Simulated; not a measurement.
# Molecular dynamics of C2H7FSi2 (part 1 of 2)

The run: molecular dynamics of C2H7FSi2, SMILES FC=C([SiH3])[SiH3]. Method and program: RKS PBE-d3bj/def2-SVP.

The geometry comes from this level: PBE0-D4/def2-TZVP.

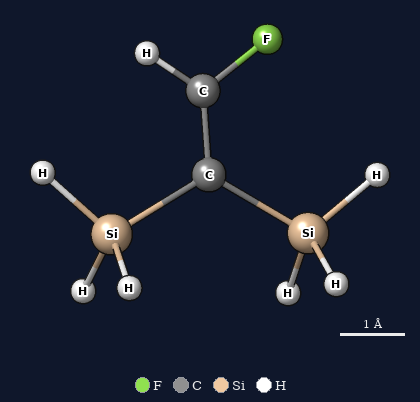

Figure 1. The structure as given in the input (ball-and-stick view, seen at a tilt).

**Input file**
```yaml
crystal:
  periodic: [false, false, false]
  atoms:
    - {symbol: F, position_ang: [2.005703, 0.744423, 1.535058]}
    - {symbol: C, position_ang: [0.687487, 0.669136, 1.319949]}
    - {symbol: C, position_ang: [0.152584, 0.116936, 0.240018]}
    - {symbol: Si, position_ang: [-1.704555, 0.116875, 0.141157]}
    - {symbol: Si, position_ang: [1.171067, -0.634021, -1.131655]}
    - {symbol: H, position_ang: [0.145368, 1.119833, 2.148066]}
    - {symbol: H, position_ang: [-2.216819, -1.274850, 0.038422]}
    - {symbol: H, position_ang: [-2.159580, 0.862166, -1.061823]}
    - {symbol: H, position_ang: [-2.260960, 0.759978, 1.361906]}
    - {symbol: H, position_ang: [0.823317, -2.074702, -1.251515]}
    - {symbol: H, position_ang: [0.806548, 0.030890, -2.410710]}
    - {symbol: H, position_ang: [2.626939, -0.491963, -0.894873]}
basis:
  gaussian: {orbitals: def2-SVP}
hamiltonian: {xc: {name: PBE}, dispersion: d3bj}
md: {timestep: 1 fs, n_steps: 20, ensemble: nve, temperature: 1500, initial_velocities: maxwell_boltzmann, seed: 494}
```

Run on 4 threads of Arm Neoverse V1, 23 GiB of memory available, shared host.

Launch command:
```bash
dft run in.yaml --threads 4 --pin off --events-out ev --progress --plain --max-ram 10444MiB
```

**Log**
```
Functional definition: PBE
  name "PBE"
  cite "Perdew, Burke & Ernzerhof, Phys. Rev. Lett. 77, 3865 (1996) doi:10.1103/PhysRevLett.77.3865"
  parent pbe
  parameter kappa = 0.804
  parameter beta = 0.06672455060314922
  exchange = pbe_x(kappa = kappa, mu = beta*pi^2/3)
  correlation = pbe_c(beta = beta)
1262 factors; their error is unknown
mean field evaluation 1: about -20630.3091 eV, gradient 4.9e1 eV
mean field evaluation 2: about -20618.4763 eV, gradient 7.7e1 eV
mean field evaluation 4: about -20636.5661 eV, gradient 8.5e0 eV
mean field evaluation 8: about -20636.7525 eV, gradient 1.7e-1 eV
mean field evaluation 16: about -20636.6570 eV, gradient 5.5e-5 eV
mean field -20636.65695928 eV, -758.3831552252 hartree, gradient 5.4e-5 eV, S^2 0.000000; 0 other end points of the search recorded, 0 dependent functions left out
the calculation of the forces begins
reference -20636.65699693 eV, -758.3831566087 hartree; 28, 28 occupied and 85, 85 virtual orbitals, 1262 factors
md step     0: t =     0.00 fs  T =  1500.0 K  F+E_penalty+E_count = -20636.94391922 eV  E_kin = 1.938900 eV  conserved = -20635.00501924 eV  (27 SCF iters)
these checks for a lower state are left out or cut short: starts, cluster_reference, orbital_swaps, neighbouring_geometries, increment
1262 factors; their error is unknown
mean field -20636.49750347 eV, -758.3772953320 hartree, gradient 1.5e-5 eV, S^2 0.000000; 0 other end points of the search recorded, 0 dependent functions left out
[... from here on the field's lines of each further geometry are left out, up to the last ...]
md step     1: t =     1.00 fs  T =  1382.3 K  F+E_penalty+E_count = -20636.78465773 eV  E_kin = 1.786722 eV  conserved = -20634.99793562 eV  (31 SCF iters, 3 dispersion substeps)
md step     2: t =     2.00 fs  T =  1094.1 K  F+E_penalty+E_count = -20636.39640979 eV  E_kin = 1.414297 eV  conserved = -20634.98211302 eV  (31 SCF iters, 3 dispersion substeps)
md step     3: t =     3.00 fs  T =   807.8 K  F+E_penalty+E_count = -20636.01444262 eV  E_kin = 1.044172 eV  conserved = -20634.97027058 eV  (31 SCF iters, 3 dispersion substeps)
md step     4: t =     4.00 fs  T =   656.7 K  F+E_penalty+E_count = -20635.81850636 eV  E_kin = 0.848790 eV  conserved = -20634.96971627 eV  (31 SCF iters, 3 dispersion substeps)
md step     5: t =     5.00 fs  T =   652.7 K  F+E_penalty+E_count = -20635.82096777 eV  E_kin = 0.843703 eV  conserved = -20634.97726496 eV  (30 SCF iters, 3 dispersion substeps)
md step     6: t =     6.00 fs  T =   714.1 K  F+E_penalty+E_count = -20635.90822542 eV  E_kin = 0.922990 eV  conserved = -20634.98523572 eV  (31 SCF iters, 3 dispersion substeps)
md step     7: t =     7.00 fs  T =   752.3 K  F+E_penalty+E_count = -20635.95923600 eV  E_kin = 0.972482 eV  conserved = -20634.98675428 eV  (31 SCF iters, 3 dispersion substeps)
md step     8: t =     8.00 fs  T =   751.7 K  F+E_penalty+E_count = -20635.95261731 eV  E_kin = 0.971606 eV  conserved = -20634.98101096 eV  (31 SCF iters, 3 dispersion substeps)
md step     9: t =     9.00 fs  T =   758.2 K  F+E_penalty+E_count = -20635.96217799 eV  E_kin = 0.979986 eV  conserved = -20634.98219162 eV  (31 SCF iters, 3 dispersion substeps)
md step    10: t =    10.00 fs  T =   757.8 K  F+E_penalty+E_count = -20635.97062540 eV  E_kin = 0.979505 eV  conserved = -20634.99112018 eV  (31 SCF iters, 3 dispersion substeps)
md step    11: t =    11.00 fs  T =   681.2 K  F+E_penalty+E_count = -20635.86900487 eV  E_kin = 0.880483 eV  conserved = -20634.98852177 eV  (31 SCF iters, 3 dispersion substeps)
md step    12: t =    12.00 fs  T =   564.2 K  F+E_penalty+E_count = -20635.70377017 eV  E_kin = 0.729228 eV  conserved = -20634.97454181 eV  (32 SCF iters, 3 dispersion substeps)
md step    13: t =    13.00 fs  T =   548.7 K  F+E_penalty+E_count = -20635.67684472 eV  E_kin = 0.709237 eV  conserved = -20634.96760755 eV  (32 SCF iters, 3 dispersion substeps)
md step    14: t =    14.00 fs  T =   704.9 K  F+E_penalty+E_count = -20635.88786992 eV  E_kin = 0.911102 eV  conserved = -20634.97676773 eV  (30 SCF iters, 3 dispersion substeps)
md step    15: t =    15.00 fs  T =   941.8 K  F+E_penalty+E_count = -20636.20698237 eV  E_kin = 1.217324 eV  conserved = -20634.98965857 eV  (31 SCF iters, 3 dispersion substeps)
md step    16: t =    16.00 fs  T =  1114.8 K  F+E_penalty+E_count = -20636.43656721 eV  E_kin = 1.440941 eV  conserved = -20634.99562620 eV  (30 SCF iters, 3 dispersion substeps)
md step    17: t =    17.00 fs  T =  1144.4 K  F+E_penalty+E_count = -20636.47385899 eV  E_kin = 1.479188 eV  conserved = -20634.99467145 eV  (29 SCF iters, 3 dispersion substeps)
md step    18: t =    18.00 fs  T =  1039.6 K  F+E_penalty+E_count = -20636.33153725 eV  E_kin = 1.343816 eV  conserved = -20634.98772088 eV  (31 SCF iters, 3 dispersion substeps)
md step    19: t =    19.00 fs  T =   891.3 K  F+E_penalty+E_count = -20636.12783425 eV  E_kin = 1.152081 eV  conserved = -20634.97575352 eV  (31 SCF iters, 3 dispersion substeps)
the calculation of the forces begins
reference -20635.75372618 eV, -758.3499620207 hartree; 28, 28 occupied and 85, 85 virtual orbitals, 1262 factors
1262 factors; their error is unknown
mean field evaluation 192: about -20635.7537 eV, gradient 4.5e-4 eV
mean field -20635.75368885 eV, -758.3499606489 hartree, gradient 1.6e-5 eV, S^2 0.000000; 1 other end points of the search recorded, 0 dependent functions left out
the calculation of the forces begins
reference -20635.75372618 eV, -758.3499620207 hartree; 28, 28 occupied and 85, 85 virtual orbitals, 1262 factors
md step    20: t =    20.00 fs  T =   825.7 K  F+E_penalty+E_count = -20636.04156804 eV  E_kin = 1.067319 eV  conserved = -20634.97424944 eV  (28 SCF iters, 3 dispersion substeps)
```

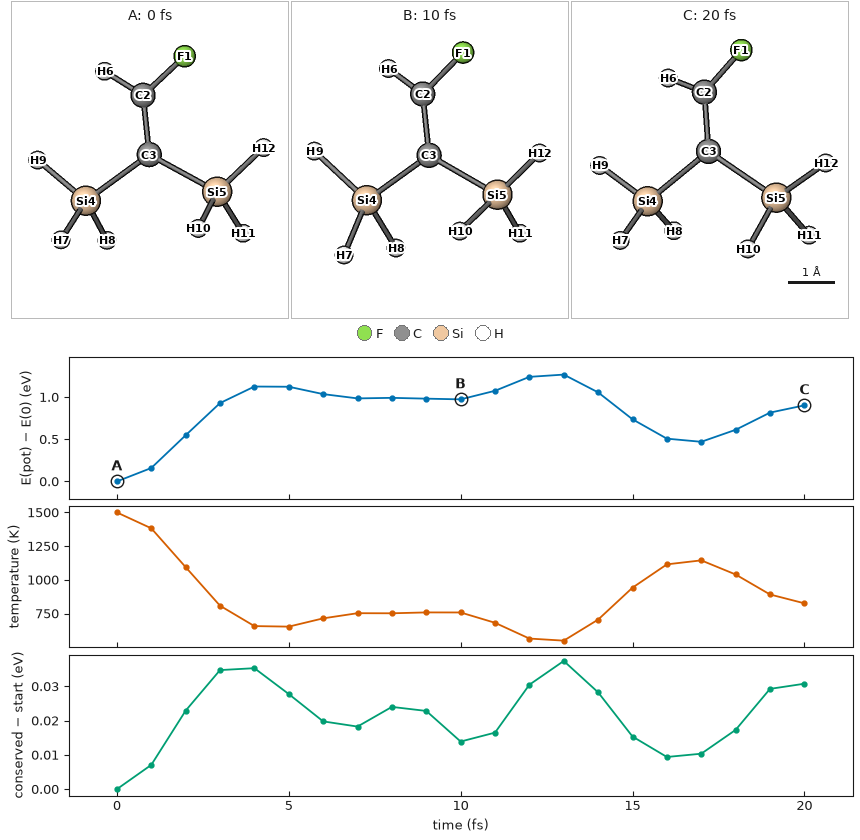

Figure 2. Frames of the molecular dynamics (ball-and-stick, seen at a tilt) above the curves, on which the letters mark them. The trajectory kept here has 21 frames over 20 fs. The temperature starts at 1500 K, ranges from 549 to 1500 K and averages 838 K over the second half. The potential energy ends 0.902 eV above its first value. The conserved quantity stays within 0.037 eV. After an unweighted best fit of the last frame on the first, the root-mean-square displacement is 0.25 Å, and H12 has moved furthest (0.41 Å).

```
Total energy: -20636.04160537 eV, -758.3605413861 hartree
Atom 0 at     2.010947     0.815861     1.683215 Å, force     0.154959     0.387787    -0.045555 eV/Å
Atom 1 at     0.723665     0.771502     1.342597 Å, force     1.521555    -2.198060    -1.929613 eV/Å
Atom 2 at     0.214126     0.059510     0.328097 Å, force     0.241373    -0.359209    -1.632578 eV/Å
Atom 3 at    -1.659269     0.077980     0.115965 Å, force     0.993263     0.938623    -1.039518 eV/Å
Atom 4 at     1.094796    -0.666170    -1.221339 Å, force    -0.007568    -0.363729    -0.999418 eV/Å
Atom 5 at     0.059771     1.265643     1.940158 Å, force    -1.658930     1.952854     2.733730 eV/Å
Atom 6 at    -2.241120    -1.243500     0.027821 Å, force    -0.318967    -0.983158    -0.435197 eV/Å
Atom 7 at    -1.963778     1.050493    -1.012389 Å, force    -0.131301    -0.487082    -0.094194 eV/Å
Atom 8 at    -2.269943     0.671790     1.251013 Å, force    -0.655095     0.784894     1.565084 eV/Å
Atom 9 at     0.339710    -2.047534    -1.514513 Å, force     0.640415     1.108277     0.138003 eV/Å
Atom 10 at     0.791818     0.322477    -2.589504 Å, force     0.442193    -1.184253     1.838984 eV/Å
Atom 11 at     2.648435    -0.990514    -1.084224 Å, force    -1.221896     0.403054    -0.099728 eV/Å
Dipole moment:    -0.121852     0.078146     0.114852 e Å
```

**Trajectory as extended XYZ (Å, eV, eV/Å), 18 of the 21 frames kept, from step=0 to step=20**
```
12
Properties=species:S:1:pos:R:3:forces:R:3 step=0 time_fs=0.0 energy=-20636.94392 temperature=1500.0
F     2.0057    0.7444    1.5351    0.4402   0.0439   0.1113
C     0.6875    0.6691    1.3199    0.6081   0.2348   0.4802
C     0.1526    0.1169    0.2400   -0.4565  -0.3620  -0.7144
Si   -1.7046    0.1169    0.1412   -0.0337  -0.0288  -0.0555
Si    1.1711   -0.6340   -1.1317   -0.0077   0.0098   0.0103
H     0.1454    1.1198    2.1481   -0.3530   0.2705   0.4949
H    -2.2168   -1.2749    0.0384   -0.1378  -0.3086  -0.0245
H    -2.1596    0.8622   -1.0618   -0.1247   0.1651  -0.2685
H    -2.2610    0.7600    1.3619   -0.1319   0.1381   0.2605
H     0.8233   -2.0747   -1.2515   -0.0646  -0.3270  -0.0416
H     0.8065    0.0309   -2.4107   -0.0688   0.1356  -0.2983
H     2.6269   -0.4920   -0.8949    0.3304   0.0284   0.0456
12
Properties=species:S:1:pos:R:3:forces:R:3 step=1 time_fs=1.0 energy=-20636.78466 temperature=1382.3
F     2.0080    0.7479    1.5446    0.1184  -0.0331  -0.1376
C     0.6766    0.6698    1.3058    1.3209   1.5055   2.9966
C     0.1609    0.1117    0.2504   -1.1930  -0.8999  -1.9875
Si   -1.7025    0.1165    0.1435    0.6311  -0.0477  -0.8722
Si    1.1684   -0.6341   -1.1363    0.0375   0.0788  -0.6204
H     0.1692    1.1604    2.1849   -0.0508  -0.3479  -0.6241
H    -2.2248   -1.2329   -0.0086   -0.2962  -0.9459   0.0339
H    -2.1439    0.8128   -1.0880   -0.1336   0.3797  -0.2714
H    -2.2196    0.7216    1.3396   -0.5659   0.6089   1.0439
H     0.7584   -2.0895   -1.2223    0.1254   0.1317  -0.1108
H     0.7737    0.0743   -2.4683    0.2539  -0.3955   0.6787
H     2.6564   -0.5139   -0.8789   -0.2478  -0.0345  -0.1291
12
Properties=species:S:1:pos:R:3:forces:R:3 step=2 time_fs=2.0 energy=-20636.39641 temperature=1094.1
F     2.0103    0.7513    1.5542   -0.1367  -0.0909  -0.3486
C     0.6668    0.6717    1.2940    2.0956   2.5735   5.0379
C     0.1683    0.1058    0.2592   -1.8317  -1.4043  -3.1209
Si   -1.7002    0.1161    0.1456    1.1453  -0.1164  -1.6878
Si    1.1657   -0.6341   -1.1412    0.0587  -0.0029  -0.9299
H     0.1926    1.1976    2.2157    0.0360  -0.8099  -1.4260
H    -2.2357   -1.1999   -0.0554   -0.4124  -1.4153   0.0838
H    -2.1295    0.7671   -1.1167   -0.1133   0.5477  -0.1920
H    -2.1836    0.6890    1.3273   -0.9351   1.0071   1.7508
H     0.6947   -2.1029   -1.1941    0.3283   0.5317  -0.1918
H     0.7433    0.1139   -2.5195    0.4796  -0.7513   1.3035
H     2.6835   -0.5363   -0.8641   -0.7142  -0.0688  -0.2792
12
Properties=species:S:1:pos:R:3:forces:R:3 step=4 time_fs=4.0 energy=-20635.81851 temperature=656.7
F     2.0146    0.7579    1.5726   -0.4280  -0.1472  -0.6359
C     0.6528    0.6821    1.2836    3.1511   3.2887   6.3897
C     0.1783    0.0904    0.2686   -2.3094  -1.6717  -3.8738
Si   -1.6944    0.1152    0.1478    1.0968  -0.3642  -2.2518
Si    1.1604   -0.6343   -1.1520   -0.0430  -0.2970  -0.9851
H     0.2394    1.2464    2.2325   -0.2764  -1.0740  -1.8302
H    -2.2693   -1.1761   -0.1457   -0.3066  -1.3677   0.3013
H    -2.1035    0.6925   -1.1782   -0.0245   0.7448   0.1687
H    -2.1401    0.6545    1.3559   -1.0459   1.0538   1.7534
H     0.5784   -2.1119   -1.1440    0.6735   0.9740  -0.3732
H     0.6976    0.1696   -2.5810    0.7083  -1.0707   1.8069
H     2.7141   -0.5829   -0.8438   -1.1957  -0.0688  -0.4699
12
Properties=species:S:1:pos:R:3:forces:R:3 step=5 time_fs=5.0 energy=-20635.82097 temperature=652.7
F     2.0165    0.7611    1.5813   -0.4856  -0.1479  -0.7123
C     0.6494    0.6913    1.2860    3.2826   2.7240   5.4585
C     0.1806    0.0806    0.2687   -2.0575  -1.2439  -3.2463
Si   -1.6909    0.1146    0.1478    0.5927  -0.5002  -1.9081
Si    1.1578   -0.6345   -1.1579   -0.1695  -0.4138  -0.8959
H     0.2599    1.2555    2.2147   -0.5971  -0.8495  -1.4259
H    -2.2911   -1.1848   -0.1872   -0.0961  -0.9335   0.4913
H    -2.0911    0.6656   -1.2074    0.0179   0.7880   0.3849
H    -2.1338    0.6529    1.3968   -0.8073   0.7249   0.9916
H     0.5292   -2.1032   -1.1239    0.7890   1.0092  -0.4626
H     0.6845    0.1826   -2.5865    0.7533  -1.1082   1.8345
H     2.7130   -0.6073   -0.8399   -1.2225  -0.0491  -0.5098
```

The run behind this (12 atoms in its input) took 26 s on 4 threads of Arm Neoverse V1. The machine was shared, and the program was a development build.
